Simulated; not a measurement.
## Geometry relaxation of Si2H8O (part 1 of 2)

System: Si2H8O.
Method: RKS PBE-D4/def2-SVP.

Figures and captions count atoms from 1; the log counts them from 0 in places.

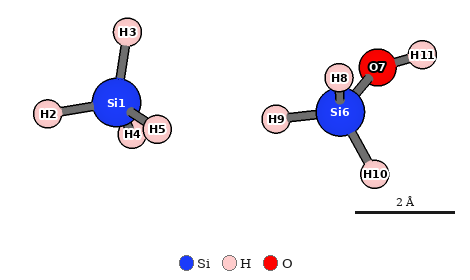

The starting structure (ball-and-stick view, seen at a tilt; atoms are numbered from 1 in the order of the input). Bond lengths as drawn: H–O 0.95 Å, H–Si 1.45 to 1.46 Å and O–Si 1.62 Å.

### The input
```yaml
crystal:
  periodic: [false, false, false]
  atoms:
    - {symbol: Si, position_ang: [-0.112000, 0.200300, -2.641200]}
    - {symbol: H, position_ang: [-0.533300, 0.088100, -4.031600]}
    - {symbol: H, position_ang: [0.041800, 1.610600, -2.311400]}
    - {symbol: H, position_ang: [1.168500, -0.478100, -2.476400]}
    - {symbol: H, position_ang: [-1.124100, -0.407400, -1.778600]}
    - {symbol: Si, position_ang: [-0.142800, -0.367200, 1.906800]}
    - {symbol: O, position_ang: [1.034500, 0.466700, 2.653000]}
    - {symbol: H, position_ang: [-1.418400, 0.336700, 2.036400]}
    - {symbol: H, position_ang: [0.356400, -0.408000, 0.544900]}
    - {symbol: H, position_ang: [-0.284400, -1.692400, 2.512200]}
    - {symbol: H, position_ang: [1.013700, 0.650700, 3.585800]}
basis:
  gaussian: {orbitals: def2-SVP}
hamiltonian: {xc: pbe, dispersion: d4}
relax: {f_tol: 0.03, max_steps: 250}
```

Launch command:
```bash
dft run in.yaml --threads 4 --pin off --events-out ev --progress --plain --max-ram 9574MiB
```

### The program's output
```
Functional definition: PBE
  name "PBE"
  cite "Perdew, Burke & Ernzerhof, Phys. Rev. Lett. 77, 3865 (1996) doi:10.1103/PhysRevLett.77.3865"
  parent pbe
  parameter kappa = 0.804
  parameter beta = 0.06672455060314922
  exchange = pbe_x(kappa = kappa, mu = beta*pi^2/3)
  correlation = pbe_c(beta = beta)
999 factors; their error is unknown
mean field evaluation 1: about -17909.2674 eV, gradient 5.4e1 eV
mean field evaluation 2: about -17886.9311 eV, gradient 1.2e2 eV
mean field evaluation 4: about -17914.8540 eV, gradient 2.6e0 eV
mean field evaluation 8: about -17914.8036 eV, gradient 2.5e-2 eV
mean field -17914.80359410 eV, -658.3568889931 hartree, gradient 2.1e-5 eV, S^2 0.000000; 0 other end points of the search recorded, 0 dependent functions left out
the calculation of the forces begins
reference -17914.80363638 eV, -658.3568905471 hartree; 22, 22 occupied and 68, 68 virtual orbitals, 999 factors
relax step   1: F+E_penalty+E_count = -17914.94190566 eV  Δ(F+E_penalty+E_count) = +0.000e0 eV  max|allowed force component| = 1.534e0 eV/Å  Δτ_max = 0.0000 Å  (22 SCF iters, accepted)
these checks for a lower state are left out or cut short: starts, cluster_reference, orbital_swaps, neighbouring_geometries, increment
999 factors; their error is unknown
mean field evaluation 16: about -17915.0875 eV, gradient 2.6e-2 eV
mean field -17915.01409823 eV, -658.3646248772 hartree, gradient 1.3e-5 eV, S^2 0.000000; 0 other end points of the search recorded, 0 dependent functions left out
[... from here on the field's lines of each further geometry are left out, up to the last ...]
relax step   2: F+E_penalty+E_count = -17915.15291947 eV  Δ(F+E_penalty+E_count) = -2.110e-1 eV  max|allowed force component| = 7.779e-1 eV/Å  Δτ_max = 0.0660 Å  (26 SCF iters, accepted)
relax step   3: F+E_penalty+E_count = -17915.17839690 eV  Δ(F+E_penalty+E_count) = -2.548e-2 eV  max|allowed force component| = 3.515e-1 eV/Å  Δτ_max = 0.0478 Å  (26 SCF iters, accepted)
relax step   4: F+E_penalty+E_count = -17915.18494694 eV  Δ(F+E_penalty+E_count) = -6.550e-3 eV  max|allowed force component| = 2.427e-1 eV/Å  Δτ_max = 0.0374 Å  (26 SCF iters, accepted)
relax step   5: F+E_penalty+E_count = -17915.18888474 eV  Δ(F+E_penalty+E_count) = -3.938e-3 eV  max|allowed force component| = 5.155e-1 eV/Å  Δτ_max = 0.1950 Å  (25 SCF iters, accepted)
relax step   6: F+E_penalty+E_count = -17915.19427775 eV  Δ(F+E_penalty+E_count) = -5.393e-3 eV  max|allowed force component| = 2.208e-1 eV/Å  Δτ_max = 0.0500 Å  (25 SCF iters, accepted)
relax step   7: F+E_penalty+E_count = -17915.19928600 eV  Δ(F+E_penalty+E_count) = -5.008e-3 eV  max|allowed force component| = 9.077e-2 eV/Å  Δτ_max = 0.0289 Å  (25 SCF iters, accepted)
relax step   8: F+E_penalty+E_count = -17915.20263139 eV  Δ(F+E_penalty+E_count) = -3.345e-3 eV  max|allowed force component| = 1.640e-2 eV/Å  Δτ_max = 0.0992 Å  (25 SCF iters, accepted)
relax step   9: F+E_penalty+E_count = -17915.20628010 eV  Δ(F+E_penalty+E_count) = -3.649e-3 eV  max|allowed force component| = 2.025e-1 eV/Å  Δτ_max = 0.1956 Å  (24 SCF iters, accepted)
relax step  10: F+E_penalty+E_count = -17915.20869335 eV  Δ(F+E_penalty+E_count) = -2.413e-3 eV  max|allowed force component| = 1.361e-1 eV/Å  Δτ_max = 0.0611 Å  (25 SCF iters, accepted)
relax step  11: F+E_penalty+E_count = -17915.21239600 eV  Δ(F+E_penalty+E_count) = -3.703e-3 eV  max|allowed force component| = 5.697e-2 eV/Å  Δτ_max = 0.1453 Å  (25 SCF iters, accepted)
relax step  12: F+E_penalty+E_count = -17915.21369187 eV  Δ(F+E_penalty+E_count) = -1.296e-3 eV  max|allowed force component| = 7.117e-2 eV/Å  Δτ_max = 0.1023 Å  (25 SCF iters, accepted)
relax step  13: F+E_penalty+E_count = -17915.21449998 eV  Δ(F+E_penalty+E_count) = -8.081e-4 eV  max|allowed force component| = 7.577e-2 eV/Å  Δτ_max = 0.0403 Å  (26 SCF iters, accepted)
relax step  14: F+E_penalty+E_count = -17915.21531046 eV  Δ(F+E_penalty+E_count) = -8.105e-4 eV  max|allowed force component| = 5.269e-2 eV/Å  Δτ_max = 0.0552 Å  (25 SCF iters, accepted)
relax step  15: F+E_penalty+E_count = -17915.21611732 eV  Δ(F+E_penalty+E_count) = -8.069e-4 eV  max|allowed force component| = 7.730e-2 eV/Å  Δτ_max = 0.0799 Å  (25 SCF iters, accepted)
relax step  16: F+E_penalty+E_count = -17915.21688590 eV  Δ(F+E_penalty+E_count) = -7.686e-4 eV  max|allowed force component| = 1.099e-1 eV/Å  Δτ_max = 0.0770 Å  (25 SCF iters, accepted)
relax step  17: F+E_penalty+E_count = -17915.21780850 eV  Δ(F+E_penalty+E_count) = -9.226e-4 eV  max|allowed force component| = 1.482e-1 eV/Å  Δτ_max = 0.0753 Å  (26 SCF iters, accepted)
relax step  18: F+E_penalty+E_count = -17915.21902411 eV  Δ(F+E_penalty+E_count) = -1.216e-3 eV  max|allowed force component| = 1.834e-1 eV/Å  Δτ_max = 0.0778 Å  (26 SCF iters, accepted)
relax step  19: F+E_penalty+E_count = -17915.22046039 eV  Δ(F+E_penalty+E_count) = -1.436e-3 eV  max|allowed force component| = 1.965e-1 eV/Å  Δτ_max = 0.0754 Å  (26 SCF iters, accepted)
relax step  20: F+E_penalty+E_count = -17915.22198857 eV  Δ(F+E_penalty+E_count) = -1.528e-3 eV  max|allowed force component| = 2.343e-1 eV/Å  Δτ_max = 0.1048 Å  (26 SCF iters, accepted)
relax step  21: F+E_penalty+E_count = -17915.22344886 eV  Δ(F+E_penalty+E_count) = -1.460e-3 eV  max|allowed force component| = 1.981e-1 eV/Å  Δτ_max = 0.0439 Å  (25 SCF iters, accepted)
relax step  22: F+E_penalty+E_count = -17915.22547693 eV  Δ(F+E_penalty+E_count) = -2.028e-3 eV  max|allowed force component| = 9.507e-2 eV/Å  Δτ_max = 0.0671 Å  (25 SCF iters, accepted)
relax step  23: F+E_penalty+E_count = -17915.22595191 eV  Δ(F+E_penalty+E_count) = -4.750e-4 eV  max|allowed force component| = 3.185e-2 eV/Å  Δτ_max = 0.0458 Å  (25 SCF iters, accepted)
relax step  24: F+E_penalty+E_count = -17915.22611167 eV  Δ(F+E_penalty+E_count) = -1.598e-4 eV  max|allowed force component| = 3.006e-2 eV/Å  Δτ_max = 0.0167 Å  (26 SCF iters, accepted)
the calculation of the forces begins
reference -17915.06475953 eV, -658.3664866458 hartree; 22, 22 occupied and 68, 68 virtual orbitals, 999 factors
relax step  25: F+E_penalty+E_count = -17915.22615364 eV  Δ(F+E_penalty+E_count) = -4.198e-5 eV  max|allowed force component| = 7.589e-3 eV/Å  Δτ_max = 0.0047 Å  (20 SCF iters, accepted)
999 factors; their error is unknown
mean field evaluation 192: about -17915.0647 eV, gradient 1.2e-1 eV
```

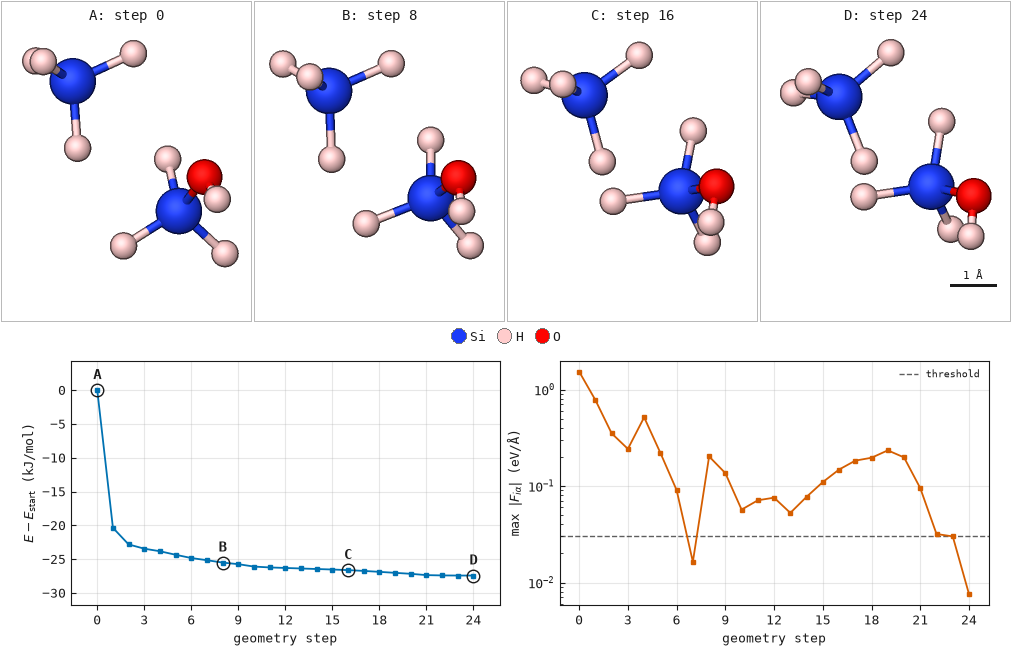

Frames of the relaxation (ball-and-stick view, seen at a tilt) above the curves, on which the letters mark them (the first geometry is step 0 here and step 1 in the log).

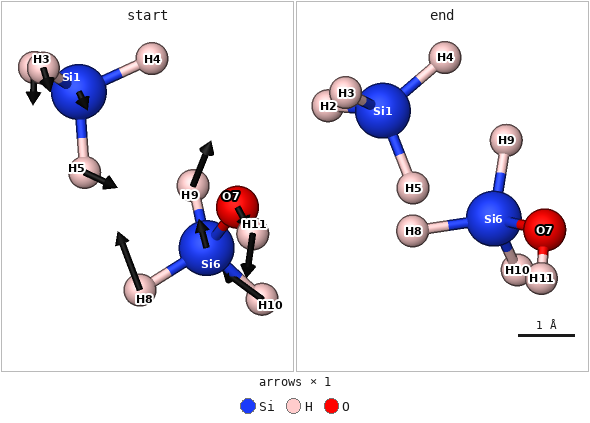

Before (left) and after (right) the relaxation, at one scale (ball-and-stick view, seen at a tilt). The black arrows give the displacements, at true length. The energy falls by 27.4 kJ/mol in 24 geometry steps. The largest force component goes from 1.5 to 0.0076 eV/Å. H8 moves most after the best rigid fit: 1.15 Å. By element the largest moves are H 1.15 Å, Si 0.55 Å, O 0.47 Å. Distances before and after: Si6–O7 1.624 → 1.682 Å, Si6–H9 1.451 → 1.499 Å, Si1–H2 1.457 → 1.503 Å, Si1–H5 1.462 → 1.505 Å. Among the angles that change: Si6–O7–H11 122.3° → 115.1°, O7–Si6–H9 101.3° → 105.4°, H8–Si6–H9 113.4° → 109.4°. (Atoms are counted from 1 in the order of the input.)

```
mean field -17915.06471976 eV, -658.3664851840 hartree, gradient 2.0e-5 eV, S^2 0.000000; 1 other end points of the search recorded, 0 dependent functions left out
the calculation of the forces begins
reference -17915.06475953 eV, -658.3664866458 hartree; 22, 22 occupied and 68, 68 virtual orbitals, 999 factors
Total energy: -17915.22619342 eV, -658.3724192317 hartree
Atom 0 at    -0.256805     0.013639    -2.313815 Å, force    -0.002201     0.000306    -0.000564 eV/Å
Atom 1 at    -1.080453    -0.059177    -3.569198 Å, force     0.001407     0.001221     0.001337 eV/Å
Atom 2 at    -0.065365     1.450248    -1.919491 Å, force     0.000474    -0.002039    -0.000962 eV/Å
Atom 3 at     1.078990    -0.631513    -2.548499 Å, force    -0.000760    -0.000491     0.000702 eV/Å
Atom 4 at    -0.978197    -0.716403    -1.212954 Å, force     0.001394     0.001174    -0.000339 eV/Å
Atom 5 at     0.165451    -0.070357     1.540701 Å, force    -0.002173     0.001949    -0.006690 eV/Å
Atom 6 at     0.929587     0.202477     3.014496 Å, force    -0.005334     0.000662     0.007589 eV/Å
Atom 7 at    -0.812699     1.024463     1.191524 Å, force    -0.001059    -0.001594     0.000419 eV/Å
Atom 8 at     1.264553    -0.101345     0.521376 Å, force    -0.000523    -0.001735     0.000759 eV/Å
Atom 9 at    -0.580086    -1.382349     1.514482 Å, force     0.002400     0.000851    -0.000569 eV/Å
Atom 10 at     0.334924     0.270317     3.781277 Å, force     0.006376    -0.000304    -0.001682 eV/Å
Dipole moment:    -0.235870     0.007669     0.146965 e Å
```

### Trajectory as extended XYZ (Å, eV, eV/Å), 20 of the 25 frames kept, from step=1 to step=25
```
11
Properties=species:S:1:pos:R:3:forces:R:3 step=1 energy=-17914.94191
Si   -0.1120    0.2003   -2.6412   -0.0285  -0.0474   0.0313
H    -0.5333    0.0881   -4.0316   -0.2710  -0.0816  -0.8567
H     0.0418    1.6106   -2.3114    0.0824   0.8578   0.2476
H     1.1685   -0.4781   -2.4764    0.7270  -0.4156   0.1314
H    -1.1241   -0.4074   -1.7786   -0.5255  -0.3221   0.4531
Si   -0.1428   -0.3672    1.9068   -0.3236  -0.1766   0.0492
O     1.0345    0.4667    2.6530    1.5338   0.8627  -0.0418
H    -1.4184    0.3367    2.0364   -0.8841   0.2889  -0.1389
H     0.3564   -0.4080    0.5449    0.0107  -0.2265  -0.9772
H    -0.2844   -1.6924    2.5122   -0.2115  -0.8861   0.1382
H     1.0137    0.6507    3.5858   -0.1097   0.1465   0.9639
11
Properties=species:S:1:pos:R:3:forces:R:3 step=2 energy=-17915.15292
Si   -0.1159    0.1984   -2.6337   -0.0175  -0.0277   0.0305
H    -0.5439    0.0851   -4.0563   -0.0617  -0.0090  -0.2379
H     0.0399    1.6352   -2.2747    0.0245   0.2328   0.0658
H     1.1840   -0.5053   -2.4487    0.1980  -0.1131   0.0304
H    -1.1506   -0.4231   -1.7594   -0.1608  -0.0924   0.1119
Si   -0.1130   -0.3443    1.9118   -0.4592  -0.3048  -0.1628
O     1.0736    0.4957    2.6894    0.7779   0.4613   0.0992
H    -1.4446    0.3395    1.9759   -0.1826   0.0939  -0.0135
H     0.3346   -0.4295    0.4975    0.0476  -0.0271  -0.2194
H    -0.2963   -1.7269    2.4613   -0.0241  -0.1898   0.0541
H     1.0321    0.6752    3.6368   -0.1421  -0.0240   0.2416
11
Properties=species:S:1:pos:R:3:forces:R:3 step=4 energy=-17915.18495
Si   -0.1335    0.1849   -2.6082    0.0044  -0.0006  -0.0086
H    -0.5325    0.1031   -4.0560    0.0058   0.0059   0.0019
H     0.0282    1.6278   -2.2184   -0.0040  -0.0154   0.0139
H     1.1687   -0.5392   -2.4089   -0.0203   0.0006   0.0059
H    -1.2037   -0.4489   -1.7650   -0.0021  -0.0007  -0.0102
Si   -0.0868   -0.3282    1.8849   -0.1759  -0.1187  -0.0643
O     1.0996    0.5116    2.7113    0.2427   0.1270  -0.0334
H    -1.4284    0.3648    1.9167    0.0188   0.0084   0.0075
H     0.3883   -0.4100    0.4662    0.0233   0.0149   0.0134
H    -0.2889   -1.7286    2.4146    0.0108   0.0172   0.0072
H     0.9889    0.6628    3.6627   -0.1035  -0.0386   0.0667
11
Properties=species:S:1:pos:R:3:forces:R:3 step=5 energy=-17915.18888
Si   -0.1758    0.1538   -2.5492   -0.0142   0.0330   0.0399
H    -0.4866    0.1729   -4.0282    0.0321   0.0124   0.1366
H    -0.0043    1.5632   -2.0373   -0.0288  -0.0948  -0.0635
H     1.0958   -0.6133   -2.3037   -0.0459   0.0097  -0.0442
H    -1.3085   -0.5080   -1.8052    0.0497   0.0321  -0.0633
Si   -0.0224   -0.2939    1.8004    0.0720   0.0760   0.1463
O     1.1284    0.5339    2.7222   -0.2953  -0.0511   0.4133
H    -1.3588    0.4106    1.7947    0.0312   0.0127  -0.0614
H     0.5356   -0.3601    0.4080   -0.0230  -0.0028   0.0762
H    -0.2710   -1.6873    2.3306    0.0373  -0.0008  -0.0644
H     0.8675    0.6281    3.6674    0.1849  -0.0263  -0.5155
11
Properties=species:S:1:pos:R:3:forces:R:3 step=6 energy=-17915.19428
Si   -0.1779    0.1472   -2.5368   -0.0311   0.0200  -0.0980
H    -0.4839    0.1990   -4.0105   -0.0033  -0.0068   0.0267
H    -0.0140    1.5555   -2.0330    0.0158  -0.0590   0.0380
H     1.0890   -0.6370   -2.3345   -0.0287   0.0261   0.0370
H    -1.3238   -0.5216   -1.8265    0.0433   0.0126   0.0108
Si   -0.0266   -0.2907    1.8190    0.1180   0.0345  -0.0886
O     1.1181    0.5329    2.7433   -0.1674  -0.0288   0.2173
H    -1.3502    0.4356    1.7523    0.0158  -0.0614   0.0527
H     0.5509   -0.3602    0.4378    0.0150   0.0135  -0.0051
H    -0.2528   -1.7034    2.3056   -0.0588   0.0597   0.0298
H     0.8712    0.6428    3.6831    0.0813  -0.0103  -0.2208
```

The run behind this (11 atoms in its input) took 28 s of wall time on 4 threads of Arm Neoverse N1. The host was shared, and the program was a development build.
